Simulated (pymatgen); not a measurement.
# MnMoO₄ seen with X-rays and with neutrons

MnMoO₄ (space group P2/c, No. 13), with a = 4.749 Å, b = 5.729 Å, c = 4.951 Å and β = 90.6° (computed by DFT). The two patterns below are simulations from the same structure, for X-rays of 0.4138 Å and neutrons of 2.41 Å (without magnetic scattering). The axis Q = 4π sin θ/λ doesn’t depend on the wavelength, so lines of the same planes stand at the same place.

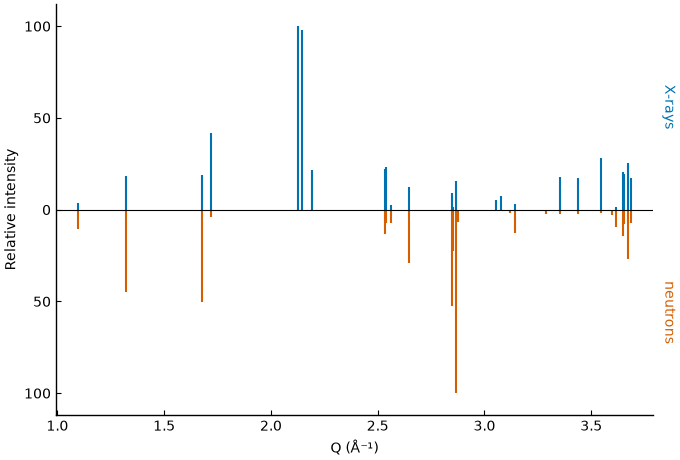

In the range that both cover, (111̄) (d = 2.952 Å) is the strongest line with X-rays and (121) (d = 2.193 Å) with neutrons. (121) goes from 16 % with X-rays to 100 % with neutrons. (110) goes from 42 % with X-rays to 4 % with neutrons. X-rays scatter from electrons, so Mo with 42 of them outweighs O with 8, and the atoms' scattering falls off towards high Q. Neutrons scatter from nuclei, without such a fall-off, and with scattering lengths that have nothing to do with the number of electrons: 6.7 fm for Mo, −3.7 fm for Mn and 5.8 fm for O. The negative sign of Mn means a phase opposite to that of the other nuclei. Both patterns are scaled to their strongest line in the range shown, and some weak lines are left out. The structure is taken as given: this run doesn't tell whether it is the form that the compound takes at room conditions.

What the underlying runs cost (pymatgen, MnMoO4), all on 1 thread of Arm Neoverse V2, shared host:

| run | wall time |
| --- | --- |
| X-ray powder pattern | 2.1 s |
| neutron powder pattern | 1.7 s |
